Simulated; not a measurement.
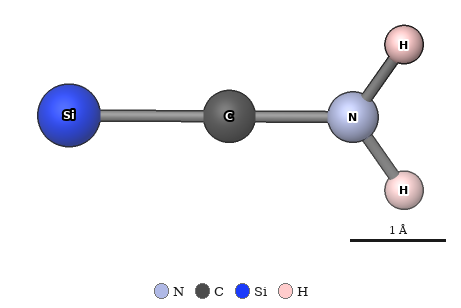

*The structure (ball-and-stick view, seen at a tilt).*

Bond lengths as drawn: C–N 1.30 Å, C–Si 1.69 Å and H–N 1.01 Å.

Single-point calculation, with input and output: CH2NSi

System: CH2NSi, multiplicity 2.
Method: UKS B3LYP-D4/def2-TZVPP.

The geometry comes from this level: PBE0-D4/def2-TZVP.

What the program printed
```
Functional definition: B3LYP
  name "B3LYP"
  cite "Stephens, Devlin, Chabalowski & Frisch, J. Phys. Chem. 98, 11623 (1994) doi:10.1021/j100096a001"
  cite "Becke, Phys. Rev. A 38, 3098 (1988) doi:10.1103/PhysRevA.38.3098"
  cite "Lee, Yang & Parr, Phys. Rev. B 37, 785 (1988) doi:10.1103/PhysRevB.37.785"
  cite "Vosko, Wilk & Nusair, Can. J. Phys. 58, 1200 (1980) doi:10.1139/p80-159"
  parameter a0 = 0.2
  parameter ax = 0.72
  parameter ac = 0.81
  exchange = (1 - a0 - ax)*slater_x + ax*b88_x + a0*exact_x
  correlation = (1 - ac)*vwn_rpa_c + ac*lyp_c
744 factors; their error is unknown
mean field evaluation 1: about -10425.1063 eV, gradient 4.8e1 eV
mean field evaluation 2: about -10364.7624 eV, gradient 9.9e1 eV
mean field evaluation 4: about -10435.6115 eV, gradient 7.5e0 eV
mean field evaluation 8: about -10435.9704 eV, gradient 7.3e-2 eV
mean field evaluation 16: about -10435.9869 eV, gradient 2.7e-3 eV
mean field -10435.98686829 eV, -383.5154436436 hartree, gradient 1.6e-5 eV, S^2 0.753731; 1 other end points of the search recorded, 0 dependent functions left out
reference -10435.98707226 eV, -383.5154511393 hartree; 15, 14 occupied and 117, 118 virtual orbitals, 744 factors
Total energy: -10436.12567274 eV, -383.5205446132 hartree
```

The run was set up as follows.

Input file
```yaml
crystal:
  periodic: [false, false, false]
  atoms:
    - {symbol: N, position_ang: [-0.051268, 0.347522, -0.456599]}
    - {symbol: C, position_ang: [-0.066034, -0.365819, 0.631392]}
    - {symbol: Si, position_ang: [-0.085384, -1.290871, 2.042533]}
    - {symbol: H, position_ang: [-0.534926, 0.057861, -1.296545]}
    - {symbol: H, position_ang: [0.444800, 1.227098, -0.516637]}
basis:
  gaussian: {orbitals: def2-TZVPP}
magnetization: {spin_polarized: true, initial_magnetization: 1}
hamiltonian: {xc: {name: B3LYP}, dispersion: d4}
```

Launched with:
```bash
dft run in.yaml --threads 2 --pin off --events-out ev --progress --plain --max-ram 4352MiB
```

Summary

```csv
quantity,value
outcome,converged
total energy,−10436.1257 eV
mean-field energy,−10435.9871 eV
dispersion energy,−0.1386 eV
⟨S²⟩,0.754
SCF solution under orbital rotations,stable
hardware,"2 threads of Arm Neoverse V1, 23 GiB of memory available, shared host"
wall time,2.5 s (CPU time 4.8 s)
peak memory,0.23 GiB
```
